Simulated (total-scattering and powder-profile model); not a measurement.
# How small crystallites broaden the lines of SrRu₂Ge₂

SrRu₂Ge₂ (space group I4/mmm, No. 139), a = 4.322 Å and c = 10.334 Å (computed by DFT). The lines were simulated for Cu Kα₁ radiation with everything equal but the crystallites: large ones, ones of 30 nm and 20 nm, and ones with a microstrain of 0.1 %. The left panel shows the shape that the simulation gives one line, without its neighbours; the right one shows the widths of all lines.

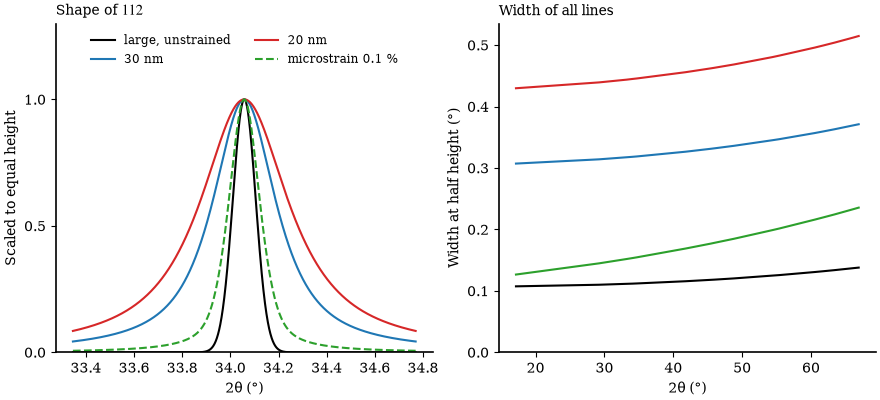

(112) at 34.1° is 0.112° wide for large, unstrained crystallites, which is the instrument's share, and 0.445° for crystallites of 20 nm. Scherrer's formula D = 0.9λ/(β cos θ), with the difference of 0.333° as β, gives 25 nm against the 20 nm put in; the two widths don't simply add, since the instrument's part is Gaussian and that of the size Lorentzian. Microstrain, a spread of the lattice constants, broadens lines by 4ε tan θ and so acts most at high angles (0.127° to 0.235° wide over this range at 0.1 %), while the size broadens them by 1/cos θ, nearly evenly at low angles. That difference tells the two apart. The run says nothing on whether this crystal structure is the stable one.
